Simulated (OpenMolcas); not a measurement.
# Run report: Ni²⁺, multiconfigurational calculation

- system: Ni²⁺, among 4 point charges of −2 e at 2.06 Å, square (D4h), whose field is part of the energies.
- method: state-averaged CASSCF, active space 8 electrons in the shell 3d, basis ANO-RCC-VDZP, DKH2 scalar Hamiltonian, spin-orbit coupling by RASSI with atomic mean-field integrals (OpenMolcas)

Input:
```
&GATEWAY
Coord
1

Ni 0.0 0.0 0.0
Basis=ANO-RCC-VDZP
Group=XYZ
NoMove
AngMom=0.0 0.0 0.0
AMFI
XField
2 Angstrom 0
2.060000 0.000000 0.000000 -2.000000
0.000000 2.060000 0.000000 -2.000000
&SEWARD
&RASSCF
FileOrb=start.orb
Symmetry=1
Spin=3
nActEl=8 0 0
Inactive=3 6
Ras2=5 0
CIRoot=10 10 1
SDav=10
CIMx=300
Iter=120 100
PrWF=0.3
OrbListing=Nothing
MaxOrb=0
>>> COPY $Project.JobIph JOB001
&RASSCF
FileOrb=start.orb
Symmetry=1
Spin=1
nActEl=8 0 0
Inactive=3 6
Ras2=5 0
CIRoot=15 15 1
SDav=15
CIMx=300
Iter=120 100
PrWF=0.3
OrbListing=Nothing
MaxOrb=0
>>> COPY $Project.JobIph JOB002
&RASSI
NrOfJobIphs=2 10 15
1 2 3 4 5 6 7 8 9 10
1 2 3 4 5 6 7 8 9 10 11 12 13 14 15
IphNames
JOB001
JOB002
EJob
SpinOrbit
DIPRint=1.0
SOCoupling=1000.0
Subsets=2
Property=9
'ANGMOM' 1 'ANGMOM' 2 'ANGMOM' 3 'MLTPL  1' 1 'MLTPL  1' 2 'MLTPL  1' 3
'AMFI' 1 'AMFI' 2 'AMFI' 3
SOProperty=3
'ANGMOM' 1 'ANGMOM' 2 'ANGMOM' 3
```

The file start.orb holds starting orbitals from an earlier step. A driver script formed the levels outside the program, from RASSI's spin-orbit matrix and the active-space energies, averaged over the components of each term or state.

Launched with:
```bash
OMP_NUM_THREADS=1 MOLCAS_MEM=1689 MOLCAS_PROJECT=a pymolcas a.inp > a.log  # once for each step of the input, in one work folder
```

Output (extracts):
```
--- SEWARD ---
Basis set label: NI.ANO-RCC...5S4P2D1F.

      Electronic valence basis set:
      ------------------
      Associated Effective Charge  28.000000 au
      Associated Actual Charge     28.000000 au
      Nuclear Model: Point charge

      Shell  nPrim  nBasis  Cartesian Spherical Contaminant
         s      21       5        X
         p      15       4        X
         d      10       2                 X
         f       6       1                 X
                  Relativistic Douglas-Kroll-Hess integrals:
                    - DKH order of Hamiltonian: 2
                    - DKH order of Properties : 0
                  Atomic mean-field integrals
--- RASSCF ---
Wave function specifications:
      -----------------------------

      Number of closed shell electrons          18
      Number of electrons in active shells       8
      Max number of holes in RAS1 space          0
      Max nr of electrons in RAS3 space          0
      Number of inactive orbitals                9
      Number of active orbitals                  5
      Number of secondary orbitals              20
      Spin quantum number                      1.0
      State symmetry                             1
Orbital specifications:
      -----------------------

      Symmetry species                           1   2
                                                ag  au
      Frozen orbitals                            0   0
      Inactive orbitals                          3   6
      Active orbitals                            5   0
      RAS1 orbitals                              0   0
      RAS2 orbitals                              5   0
      RAS3 orbitals                              0   0
      Secondary orbitals                         7  13
      Deleted orbitals                           0   0
      Number of basis functions                 15  19
      Number of CSFs                            10
      Number of root(s) required                10
      Iter CI   SX   CI       RASSCF       Energy    max ROT     max BLB   max BLB  Level Ln srch  Step   QN
          iter iter root      energy       change     param      element    value   shift minimum  type update
 Nr of preliminary CI iterations:   1
      Total energies have been shifted. Add                -1000.00 au
        1   1    7    0  -522.19001634    0.00E+00  -1.05E-01*   8  15 1  3.93E-01*  0.00   0.00    SX    NO
        2   1    8    0  -522.22674560   -3.67E-02* -6.88E-02    6  12 2  2.88E-01*  0.30   0.00    SX    NO
        3   1    7    0  -522.25239526   -2.56E-02* -5.46E-02    5  11 2 -2.13E-01*  0.02   0.00    SX    NO
        4   1    8    0  -522.25675935   -4.36E-03* -5.05E-02    6  12 2  1.90E-01*  0.25   0.00    SX    NO
        5   1    7    0  -522.26622461   -9.47E-03* -2.05E-02    5  11 2 -1.65E-01*  0.04   0.55    LS   YES
        6   1    7    0  -522.28572223   -1.95E-02*  6.75E-03    5  11 2 -2.03E-02*  0.13   1.10    QN   YES
        7   1    6    0  -522.28606610   -3.44E-04*  5.24E-03    6   9 1 -4.68E-03*  0.13   1.28    QN   YES
        8   1    6    0  -522.28611424   -4.81E-05* -2.00E-03    6  13 1 -1.59E-03*  0.13   1.31    QN   YES
        9   1    5    0  -522.28611979   -5.55E-06*  1.77E-04    6  12 2  4.98E-04*  0.13   1.11    QN   YES
       10   1    5    0  -522.28611993   -1.43E-07*  2.39E-05    8  15 1 -5.93E-05   0.13   1.11    QN   YES
       11   1    4    0  -522.28611994   -3.15E-09   5.11E-06    7  14 1  8.13E-06   0.13   1.10    QN   YES
      Convergence after 11 iterations
       12   1    4    0  -522.28611994   -7.53E-11   5.11E-06    5  12 1  1.84E-06   0.13   1.10    QN   YES
      Natural orbitals and occupation numbers for root  1
      sym 1:   1.810519   1.189481   2.000000   1.810519   1.189481
      Natural orbitals and occupation numbers for root  2
      sym 1:   1.810519   1.810519   2.000000   1.189481   1.189481
      Natural orbitals and occupation numbers for root  3
      sym 1:   1.268788   1.731212   2.000000   1.731212   1.268788
::    RASSCF root number  1 Total energy:  -1522.33137979
::    RASSCF root number  2 Total energy:  -1522.33137979
::    RASSCF root number  3 Total energy:  -1522.32343069
::    RASSCF root number  4 Total energy:  -1522.31994146
::    RASSCF root number  5 Total energy:  -1522.30879424
::    RASSCF root number  6 Total energy:  -1522.30879424
::    RASSCF root number  7 Total energy:  -1522.30333139
::    RASSCF root number  8 Total energy:  -1522.24323836
::    RASSCF root number  9 Total energy:  -1522.19545471
::    RASSCF root number 10 Total energy:  -1522.19545471
--- RASSCF ---
Wave function specifications:
      -----------------------------

      Number of closed shell electrons          18
      Number of electrons in active shells       8
      Max number of holes in RAS1 space          0
      Max nr of electrons in RAS3 space          0
      Number of inactive orbitals                9
      Number of active orbitals                  5
      Number of secondary orbitals              20
      Spin quantum number                      0.0
      State symmetry                             1
Orbital specifications:
      -----------------------

      Symmetry species                           1   2
                                                ag  au
      Frozen orbitals                            0   0
      Inactive orbitals                          3   6
      Active orbitals                            5   0
      RAS1 orbitals                              0   0
      RAS2 orbitals                              5   0
      RAS3 orbitals                              0   0
      Secondary orbitals                         7  13
      Deleted orbitals                           0   0
      Number of basis functions                 15  19
      Number of CSFs                            15
      Number of root(s) required                15
      Iter CI   SX   CI       RASSCF       Energy    max ROT     max BLB   max BLB  Level Ln srch  Step   QN
          iter iter root      energy       change     param      element    value   shift minimum  type update
 Nr of preliminary CI iterations:   1
      Total energies have been shifted. Add                -1000.00 au
        1   1    6    0  -522.20171338    0.00E+00   3.33E-03    8  15 1 -1.19E-02*  0.13   0.00    SX    NO
        2   1    7    0  -522.20177642   -6.30E-05* -2.62E-03    4  12 2 -1.14E-02*  0.11   0.00    SX    NO
        3   1    7    0  -522.20178475   -8.32E-06* -2.52E-03    4  12 2  8.87E-03*  0.13   0.00    SX    NO
        4   1    7    0  -522.20179141   -6.66E-06* -2.39E-03    4  12 2 -8.81E-03*  0.11   0.00    SX    NO
        5   1    7    0  -522.20179654   -5.13E-06* -1.16E-03    4  12 2  8.35E-03*  0.12   0.51    LS   YES
        6   1    4    0  -522.20185207   -5.55E-05*  5.78E-05    6   9 1 -7.35E-05   0.12   1.01    QN   YES
        7   1    4    0  -522.20185208   -1.02E-08*  4.27E-05    6   9 1 -3.09E-05   0.12   1.51    QN   YES
        8   1    3    0  -522.20185209   -2.25E-09   4.83E-06    5  12 1  6.81E-06   0.12   1.10    QN   YES
      Convergence after  8 iterations
        9   1    3    0  -522.20185209   -7.75E-11   4.83E-06    8  15 1  1.68E-06   0.12   1.10    QN   YES
      Natural orbitals and occupation numbers for root  1
      sym 1:   1.970461   0.318204   1.908366   1.894602   1.908366
      Natural orbitals and occupation numbers for root  2
      sym 1:   1.000000   1.000000   2.000000   2.000000   2.000000
      Natural orbitals and occupation numbers for root  3
      sym 1:   1.334145   1.334145   1.665855   2.000000   1.665855
::    RASSCF root number  1 Total energy:  -1522.27465633
::    RASSCF root number  2 Total energy:  -1522.25696466
::    RASSCF root number  3 Total energy:  -1522.25298320
::    RASSCF root number  4 Total energy:  -1522.25298320
::    RASSCF root number  5 Total energy:  -1522.24865827
::    RASSCF root number  6 Total energy:  -1522.23766393
::    RASSCF root number  7 Total energy:  -1522.22538395
::    RASSCF root number  8 Total energy:  -1522.21260017
::    RASSCF root number  9 Total energy:  -1522.21260017
::    RASSCF root number 10 Total energy:  -1522.17982727
::    RASSCF root number 11 Total energy:  -1522.17739601
::    RASSCF root number 12 Total energy:  -1522.15945967
::    RASSCF root number 13 Total energy:  -1522.15945967
::    RASSCF root number 14 Total energy:  -1522.15314017
::    RASSCF root number 15 Total energy:  -1522.02400464
--- RASSI ---
SPIN-FREE ENERGIES:
  (Shifted by EMIN (a.u.) =      -1522.3313797871)

 SF State       Relative EMIN(au)   Rel lowest level(eV)    D:o, cm**(-1)      L_eff

     1             0.0000000000        0.0000000000              0.0000         3.0
     2             0.0000000000        0.0000000000              0.0000         3.0
     3             0.0079490998        0.2163060247           1744.6257         2.6
     4             0.0114383295        0.3112528024           2510.4232         3.0
     5             0.0225855499        0.6145841209           4956.9552         2.9
     6             0.0225855499        0.6145841209           4956.9552         2.9
     7             0.0280483962        0.7632357432           6155.9114         3.0
    11             0.0567234573        1.5435239071          12449.3599         2.8
    12             0.0744151269        2.0249387601          16332.2325         4.0
    13             0.0783965894        2.1332798757          17206.0626         2.2
    14             0.0783965894        2.1332798757          17206.0626         2.2
    15             0.0827215140        2.2509670684          18155.2738         3.5
     8             0.0881414292        2.3984504752          19344.8077         1.7
    16             0.0937158588        2.5501384314          20568.2536         2.3
    17             0.1059958333        2.8842935597          23263.3964         2.1
    18             0.1187796219        3.2321581691          26069.1137         3.9
    19             0.1187796219        3.2321581691          26069.1137         3.9
    10             0.1359250729        3.6987096590          29832.1053         1.2
     9             0.1359250729        3.6987096590          29832.1053         1.2
    20             0.1515525179        4.1239541003          33261.9330         3.8
    21             0.1539837770        4.1901120303          33795.5327         3.9
    22             0.1719201202        4.6781847935          37732.1050         3.9
    23             0.1719201207        4.6781848065          37732.1051         3.9
    24             0.1782396153        4.8501470173          39119.0739         3.9
    25             0.3073751521        8.3641039854          67461.0482         0.2
     Dipole printing threshold changed to   1.00000000E+00
Eigenvalues of complex Hamiltonian:
   -----------------------------------
  (Shifted by EMIN (a.u.) =      -1522.3313797871)

 SO State       Relative EMIN(au)   Rel lowest level(eV)    D:o, cm**(-1)     J-value

     1            -0.0044635026        0.0000000000              0.0000         1.8
     2            -0.0043044985        0.0043267218             34.8974         1.7
     3            -0.0008409522        0.0985746182            795.0579         2.4
     4            -0.0008409522        0.0985746182            795.0579         2.4
     5             0.0021188170        0.1791140403           1444.6522         2.7
     6             0.0035941355        0.2192595020           1768.4471         1.9
     7             0.0064134878        0.2959779888           2387.2235         3.2
     8             0.0074017533        0.3228700615           2604.1227         2.9
     9             0.0074017533        0.3228700615           2604.1227         2.9
    10             0.0112546726        0.4277133359           3449.7407         2.3
    11             0.0112546726        0.4277133359           3449.7407         2.3
    12             0.0125144338        0.4619931847           3726.2263         2.0
    13             0.0198046810        0.6603709167           5326.2506         3.3
    14             0.0218289571        0.7154542766           5770.5279         3.0
    15             0.0218289571        0.7154542766           5770.5279         3.0
    16             0.0221925945        0.7253493535           5850.3371         2.6
    17             0.0236496974        0.7649991434           6170.1342         2.8
    18             0.0244191420        0.7859367989           6339.0078         2.4
    19             0.0297183888        0.9301366509           7502.0580         2.0
    20             0.0297183888        0.9301366509           7502.0580         2.0
    21             0.0299598269        0.9367065145           7555.0475         1.9
    22             0.0572570660        1.6795022317          13546.0990         1.9
    23             0.0745481498        2.1500165924          17341.0533         1.6
    24             0.0776328678        2.2339560449          18018.0706         2.0
    25             0.0776328678        2.2339560448          18018.0706         2.0
    26             0.0827600506        2.3734737953          19143.3572         1.8
    27             0.0883184113        2.5247244976          20363.2764         2.1
    28             0.0892343744        2.5496491209          20564.3070         1.9
    29             0.0892343743        2.5496491207          20564.3070         1.9
    30             0.0936145013        2.6688384463          21525.6337         1.4
    31             0.1055660282        2.9940560613          24148.6907         1.2
    32             0.1188845760        3.3564722091          27071.7741         2.8
    33             0.1188845760        3.3564722091          27071.7741         2.8
    34             0.1345532870        3.7828395577          30510.6587         1.3
    35             0.1349042920        3.7923908894          30587.6953         1.3
    36             0.1360414673        3.8233350054          30837.2765         1.4
    37             0.1360414673        3.8233350054          30837.2765         1.4
    38             0.1374034421        3.8603962295          31136.1954         1.1
    39             0.1374929617        3.8628321798          31155.8427         1.2
    40             0.1518404034        4.2532459590          34304.7422         3.3
    41             0.1541718365        4.3166874844          34816.4326         3.4
Weights of the five most important spin-orbit-free states for each spin-orbit state.

 SO State  Total energy (au)           Spin-free states, spin, and weights
 -------------------------------------------------------------------------------------------------------
    1        -0.004464       2 1.0  0.4918    1 1.0  0.4918    3 1.0  0.0113    5 1.0  0.0017    6 1.0  0.0017
    2        -0.004304       2 1.0  0.4962    1 1.0  0.4962    5 1.0  0.0030    6 1.0  0.0030   12 0.0  0.0015
    3        -0.000841       2 1.0  0.9294    4 1.0  0.0467    3 1.0  0.0195    7 1.0  0.0030    6 1.0  0.0009
    4        -0.000841       1 1.0  0.9294    4 1.0  0.0467    3 1.0  0.0195    7 1.0  0.0030    5 1.0  0.0009
    5         0.002119       1 1.0  0.4174    2 1.0  0.4174    4 1.0  0.1446    6 1.0  0.0100    5 1.0  0.0100
    6         0.003594       2 1.0  0.4929    1 1.0  0.4929    5 1.0  0.0058    6 1.0  0.0058   16 0.0  0.0016
    7         0.006413       3 1.0  0.9210    6 1.0  0.0318    5 1.0  0.0318   11 0.0  0.0071    1 1.0  0.0037
    8         0.007402       3 1.0  0.9340    6 1.0  0.0220    5 1.0  0.0220    2 1.0  0.0090    1 1.0  0.0090
    9         0.007402       3 1.0  0.9340    5 1.0  0.0220    6 1.0  0.0220    1 1.0  0.0090    2 1.0  0.0090
   10         0.011255       4 1.0  0.9159    2 1.0  0.0256    1 1.0  0.0256    7 1.0  0.0250    6 1.0  0.0034
   11         0.011255       4 1.0  0.9159    1 1.0  0.0256    2 1.0  0.0256    7 1.0  0.0250    5 1.0  0.0034
   12         0.012514       4 1.0  0.8218    2 1.0  0.0790    1 1.0  0.0790    6 1.0  0.0090    5 1.0  0.0090
```

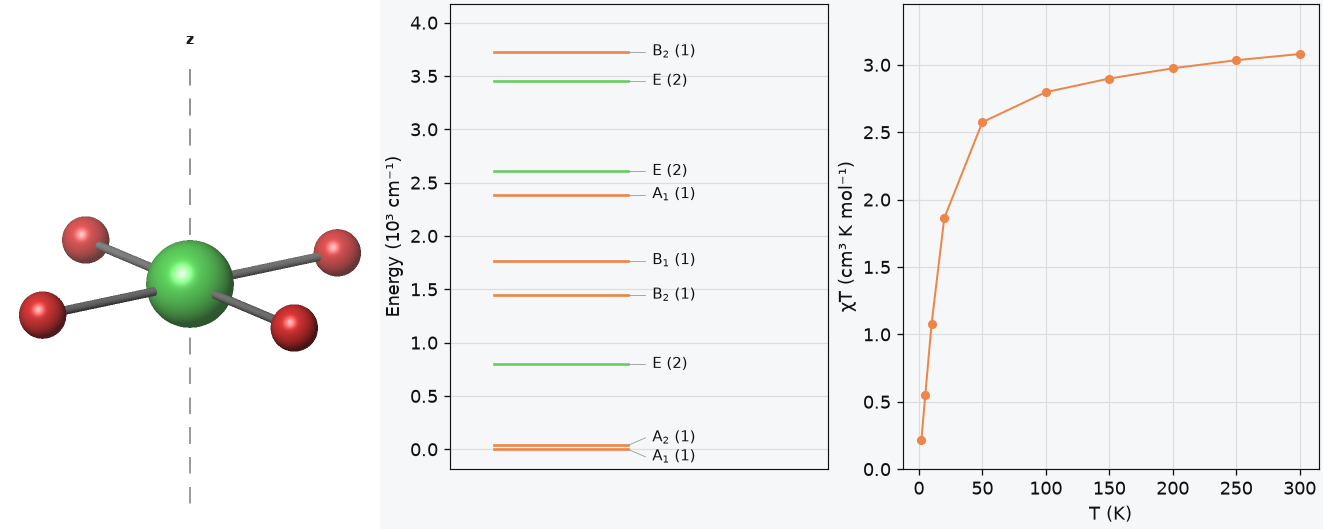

Ni²⁺ (3d⁸) among 4 point charges of −2 e at 2.06 Å, arranged as: square (D4h), with its levels and susceptibility. Labels give the representation in O, Td, D4 or D3 as the site allows (double group for half-integer spin) where it could be assigned and, in brackets, the degeneracy; spin-free states, where drawn, share the zero of the spin-orbit levels. Powder susceptibility by Van Vleck's formula. The ground level is A₁, non-degenerate, 100 % from states of spin multiplicity 3. The next level lies at 35 cm⁻¹ (A₂). χT is 0.219 cm³ K mol⁻¹ at 2 K and 3.08 at 300 K, an effective moment of 4.96 μB.

Results in brief:

```
                                 quantity                                                                 value
                                  outcome                                                             converged
      energy of the lowest spin-free term                                                   −1522.33138 hartree
    energy of the lowest spin-orbit level                                                   −1522.33584 hartree
largest spread among components of a term                                                              0.0 cm⁻¹
                                 hardware  1 thread of Arm Neoverse V1, 24 GiB of memory available, shared host
                                wall time                                                                 5.3 s
```

Notes:

Without dynamic correlation the splittings between terms come out too large, often by 20 to 50 %. To bear in mind: point charges lack covalency, field too small at true ligand charges.
